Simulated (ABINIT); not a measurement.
# A GW chain in ABINIT: MgTe (F-43m)

How does a plane-wave GW calculation on MgTe (F-43m) run from the first input to the gap?

Main program and level: ABINIT 10.8.3; LDA and many-body steps on it, plane waves.

## (1) Starting point

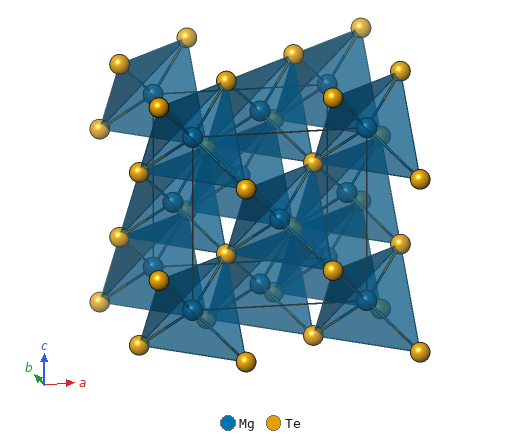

Start, viewed slightly off an axis; magnesium blue, tellurium orange. This picture shows the conventional cell, with its axes. Some periodic images of atoms are drawn too.

Structure file:

```cif
data_structure
_symmetry_space_group_name_H-M 'P 1'
_symmetry_Int_Tables_number 1
_cell_length_a 4.5707
_cell_length_b 4.5707
_cell_length_c 4.5707
_cell_angle_alpha 60.000
_cell_angle_beta 60.000
_cell_angle_gamma 60.000
_cell_volume 67.52
loop_
_atom_site_label
_atom_site_type_symbol
_atom_site_fract_x
_atom_site_fract_y
_atom_site_fract_z
_atom_site_occupancy
Mg1 Mg 0.00000 0.00000 0.00000 1
Te2 Te 0.75000 0.75000 0.75000 1
```

The cell and positions are those that the Materials Project relaxed with its own functionals (PBE, PBE+U or r2SCAN), kept fixed. Spin-orbit coupling is left out unless a step names it.

## (2) Ground state

This step: ABINIT 10.8.3; DFT, LDA, plane waves, norm-conserving pseudopotentials.

The ground-state density comes first.

File run.abi:

```
acell 3*1.0 Angstrom
rprim 
  0.000000000000 3.231998823900 3.231998823900
  3.231998823900 0.000000000000 3.231998823900
  3.231998823900 3.231998823900 0.000000000000
ntypat 2
znucl 12 52
natom 2
typat 1 2
xred 
  0.000000000000 0.000000000000 0.000000000000
  0.750000000000 0.750000000000 0.750000000000
pp_dirpath "pseudos"
pseudos "Mg.upf, Te.upf"
ecut 39
ngkpt 6 6 6
nshiftk 1
shiftk 0 0 0
kptopt 1
chksymbreak 0
nband 22
occopt 1
tolvrs 1e-10
nstep 60
prtwf 0
optforces 0
optstress 0
indata_prefix "in"
outdata_prefix "out"
tmpdata_prefix "tmp"
```

Command:

```bash
$ OMP_NUM_THREADS=1 mpirun -n 4 abinit run.abi > log
```

Numbers of over 12 decimals in the logs are rounded to 6 here.

Log:

```text
.Version 10.8.3 of ABINIT. v10.8.2 released Aug 2026.

 Symmetries : space group F-4 3 m (#216); Bravais cF (face-center cubic)
================================================================================
 Values of the parameters that define the memory need of the present run
     intxc =       0    ionmov =       0      iscf =       7    lmnmax =       6
     lnmax =       6     mgfft =      50  mpssoang =       3    mqgrid =    3001
     natom =       2  nloc_mem =       1    nspden =       1   nspinor =       1
    nsppol =       1      nsym =      24    n1xccc =    2501    ntypat =       2
    occopt =       1   xclevel =       1
-    mband =          22        mffmem =           1         mkmem =           4
       mpw =        5330          nfft =      125000          nkpt =          16
================================================================================
  Rough estimation (10% accuracy) of disk space for files :
================================================================================

--------------------------------------------------------------------------------
------------- Echo of variables that govern the present computation ------------
--------------------------------------------------------------------------------
 -outvars: echo values of preprocessed input variables --------
            acell      1.8897261259E+00  1.8897261259E+00  1.8897261259E+00 Bohr

      chksymbreak           0
             ecut      3.90000000E+01 Hartree
-          fftalg         312

              ixc       -1012
              kpt      0.00000000E+00  0.00000000E+00  0.00000000E+00
                       1.66666667E-01  0.00000000E+00  0.00000000E+00
                       3.33333333E-01  0.00000000E+00  0.00000000E+00
                       5.00000000E-01  0.00000000E+00  0.00000000E+00
                       1.66666667E-01  1.66666667E-01  0.00000000E+00
                       3.33333333E-01  1.66666667E-01  0.00000000E+00
                       5.00000000E-01  1.66666667E-01  0.00000000E+00
                      -3.33333333E-01  1.66666667E-01  0.00000000E+00
                      -1.66666667E-01  1.66666667E-01  0.00000000E+00
   [... 5 further rows ...]
                      -3.33333333E-01  3.33333333E-01  1.66666667E-01
                      -3.33333333E-01  5.00000000E-01  1.66666667E-01
         kptrlatt        6    0    0      0    6    0      0    0    6
          kptrlen      5.18246419E+01
P           mkmem           4
            natom           2
            nband          22
            ngfft          50      50      50
             nkpt          16
            nstep          60
             nsym          24
           ntypat           2
              occ      2.000000  2.000000  2.000000  2.000000  2.000000  2.000000
                       2.000000  2.000000  2.000000  2.000000  2.000000  2.000000
                       2.000000  2.000000  2.000000  2.000000  2.000000  0.000000
                       0.000000  0.000000  0.000000  0.000000
        optforces           0
        optstress           0
            prtwf           0
            rprim      0.0000000000E+00  3.2319988239E+00  3.2319988239E+00
[...]
spgroup         216

           tolvrs      1.00000000E-10

             xred      0.0000000000E+00  0.0000000000E+00  0.0000000000E+00
[...]
znucl       12.00000   52.00000

================================================================================

 chkinp: Checking input parameters for consistency.

================================================================================
== DATASET  1 ==================================================================
-   mpi_nproc: 4, omp_nthreads: 1 (-1 if OMP is not activated)

--- !DatasetInfo
iteration_state: {dtset: 1, }
dimensions: {natom: 2, nkpt: 16, mband: 22, nsppol: 1, nspinor: 1, nspden: 1, mpw: 5330, }
cutoff_energies: {ecut:  39.0, pawecutdg:  -1.0, }
electrons: {nelect:   3.40000000E+01, charge:   0.00000000E+00, occopt:   1.00000000E+00, tsmear:   1.00000000E-02, }

 Real(R)+Recip(G) space primitive vectors, cartesian coordinates (Bohr,Bohr^-1):
 R(1)=  0.0000000  6.1075926  6.1075926  G(1)= -0.0818653  0.0818653  0.0818653
 R(2)=  6.1075926  0.0000000  6.1075926  G(2)=  0.0818653 -0.0818653  0.0818653
 R(3)=  6.1075926  6.1075926  0.0000000  G(3)=  0.0818653  0.0818653 -0.0818653
 Unit cell volume ucvol=  4.5565924E+02 bohr^3
 Angles (23,13,12)=  6.00000000E+01  6.00000000E+01  6.00000000E+01 degrees

 getcut: wavevector=  0.0000  0.0000  0.0000  ngfft=  50  50  50
         ecut(hartree)=     39.000   => boxcut(ratio)=   2.05997

--- Pseudopotential description ------------------------------------------------
- Mg Generated using ONCVPSP code by D. R. Hamann
- 12.00000  10.00000  180309                  znucl, zion, pspdat
12 -1012 1 -1 1510                            pspcod,pspxc,lmax,lloc,mmax
     nproj     2     2     0
  pspatm : epsatm=    9.23542517
         --- l  ekb(1:nproj) -->
[...]
pspatm: atomic psp has been read  and splines computed

- Te Generated using ONCVPSP code by D. R. Hamann
- 52.00000  24.00000  180309                  znucl, zion, pspdat
12 -1012 2 -1 1278                            pspcod,pspxc,lmax,lloc,mmax
     nproj     2     2     2
  pspatm : epsatm=   29.40961451
         --- l  ekb(1:nproj) -->
[...]
2   -3.464597   -1.010459
 pspatm: atomic psp has been read  and splines computed

   1.31393135E+03                                ecore*ucvol(ha*bohr**3)
--------------------------------------------------------------------------------

_setup2: Arith. and geom. avg. npw (full set) are    5302.273    5302.249

================================================================================

--- !BeginCycle
iteration_state: {dtset: 1, }
solver: {iscf: 7, nstep: 60, nline: 4, wfoptalg: 0, }
tolerances: {tolvrs: 1.00E-10, }

     iter   Etot(hartree)      deltaE(h)  residm     vres2
 ETOT  1  -340.00742158463    -3.400E+02 1.092E+00 7.360E+01
 ETOT  2  -340.29266905660    -2.852E-01 9.613E-04 7.858E+00
 ETOT  3  -340.29494460984    -2.276E-03 3.429E-04 1.334E+00
 ETOT  4  -340.29510600826    -1.614E-04 1.135E-04 5.612E-02
 ETOT  5  -340.29511416461    -8.156E-06 1.132E-04 1.623E-02
 ETOT  6  -340.29511696545    -2.801E-06 3.436E-05 7.337E-04
 ETOT  7  -340.29511701690    -5.144E-08 3.971E-05 4.826E-05
 ETOT  8  -340.29511703016    -1.326E-08 1.007E-05 7.235E-07
 ETOT  9  -340.29511703028    -1.182E-10 1.152E-05 8.559E-09
 ETOT 10  -340.29511703026     2.035E-11 2.767E-06 3.978E-10
 ETOT 11  -340.29511703025     3.922E-12 5.199E-06 2.412E-12

 At SCF step   11       vres2   =  2.41E-12 < tolvrs=  1.00E-10 =>converged.

--- !ResultsGS
iteration_state: {dtset: 1, }
comment   : Summary of ground state results
lattice_vectors:
- [  0.0000000,   6.1075926,   6.1075926, ]
- [  6.1075926,   0.0000000,   6.1075926, ]
- [  6.1075926,   6.1075926,   0.0000000, ]
lattice_lengths: [   8.63744,    8.63744,    8.63744, ]
lattice_angles: [ 60.000,  60.000,  60.000, ] # degrees, (23, 13, 12)
lattice_volume:   4.5565924E+02
convergence: {deltae:  3.922E-12, res2:  2.412E-12, residm:  5.199E-06, diffor:  0.000E+00, }
etotal    :  -3.40295117E+02
entropy   :   0.00000000E+00
fermie    :   9.15993920E-02
cartesian_stress_tensor: null
pressure_GPa: null
xred      :
- [  0.0000E+00,   0.0000E+00,   0.0000E+00, Mg]
- [  7.5000E-01,   7.5000E-01,   7.5000E-01, Te]
cartesian_forces: null
force_length_stats: {min: null, max: null, mean: null, }

 Integrated electronic density in atomic spheres:
 ------------------------------------------------
 Atom  Sphere_radius  Integrated_density
    1        2.00000          8.28708116
    2        2.00000         19.97706032
================================================================================

 ----iterations are completed or convergence reached----

 Mean square residual over all n,k,spin=   23.696E-09; max=  51.987E-07
 reduced coordinates (array xred) for    2 atoms
       0.000000000000      0.000000000000      0.000000000000
       0.750000000000      0.750000000000      0.750000000000
 rms dE/dt=  0.0000E+00; max dE/dt=  0.0000E+00; dE/dt below (all hartree)
    1       0.000000000000      0.000000000000      0.000000000000
    2       0.000000000000      0.000000000000      0.000000000000

 cartesian coordinates (angstrom) at end:
    1      0.000000     0.000000     0.000000
    2      4.847998     4.847998     4.847998
 length scales=  1.889726125908  1.889726125908  1.889726125908 bohr
              =  1.000000000000  1.000000000000  1.000000000000 angstroms
 prteigrs : about to open file out_EIG
 Fermi (or HOMO) energy (hartree) =   0.09160   Average Vxc (hartree)=  -0.31611
 Eigenvalues (hartree) for nkpt=  16  k points:
 kpt#   1, nband= 22, wtk=  0.00463, kpt=  0.0000  0.0000  0.0000 (reduced coord)
  -5.69038   -3.85989   -3.85989   -3.85989   -2.64377   -1.44648   -1.44648   -1.44648
  -1.19466   -1.19466   -1.19466   -1.19438   -1.19438   -0.28613    0.09160    0.09160
   0.09160    0.17168    0.29044    0.29044    0.29044    0.40466
 prteigrs : prtvol=0 or 1, do not print more k-points.

--- !EnergyTerms
iteration_state     : {dtset: 1, }
comment             : Components of total free energy in Hartree
kinetic             :  1.28173994624781E+02
hartree             :  1.34805928034872E+02
xc                  : -4.43015974608201E+01
Ewald energy        : -1.42621497803528E+02
psp_core            :  2.88358325378895E+00
local_psp           : -3.85309084592606E+02
non_local_psp       : -3.39264430867389E+01
total_energy        : -3.40295117030252E+02
total_energy_eV     : -9.25990186713148E+03
band_energy         : -6.07684033441151E+01

== END DATASET(S) ==============================================================
================================================================================

 -outvars: echo values of variables after computation  --------
           etotal     -3.4029511703E+02
            nband          22
             nkpt          16
          spgroup         216
 [... the other variables as echoed above ...]

 Calculation completed.
```

The job ended after 20 s (4 MPI ranks of Arm Neoverse V1, shared host; peak memory 0.37 GiB).

Numbers from this step:

* total energy: -9259.9019 eV
* gap: 2.179 eV
* k of the valence top: 0, 0, 0
* k of the conduction bottom: 0, 0, 0
* least direct gap: 2.179 eV

The gap is direct, at Γ.

[end of part 1 of 3]

[Paths, hosts, dates, memory and timing lines, banners, echoed tables and standing remarks are left out of the program output.]

[Logs are printed without paths, hosts, clocks, repeated set-up lines and the standing remarks that a program may print on its own settings, such as how far it seeks lower states.]

[Runs of the session that timed out or met a known fault of the program may be left out.]

[Hosts, paths, dates, database ids (printed as entryN), source tags and the programs' standing remarks are cut or masked in the printed files.]

[G0W0 gaps are taken among the corrected bands and points alone; a level outside them can change the order at an edge.]

[Where the unnamed code stands beside ABINIT at settings called matched, ABINIT's density can come from a denser mesh and the files from another edition; pairs whose starting gaps differed by over 0.03 eV were left out, so agreement reads better than it is.]
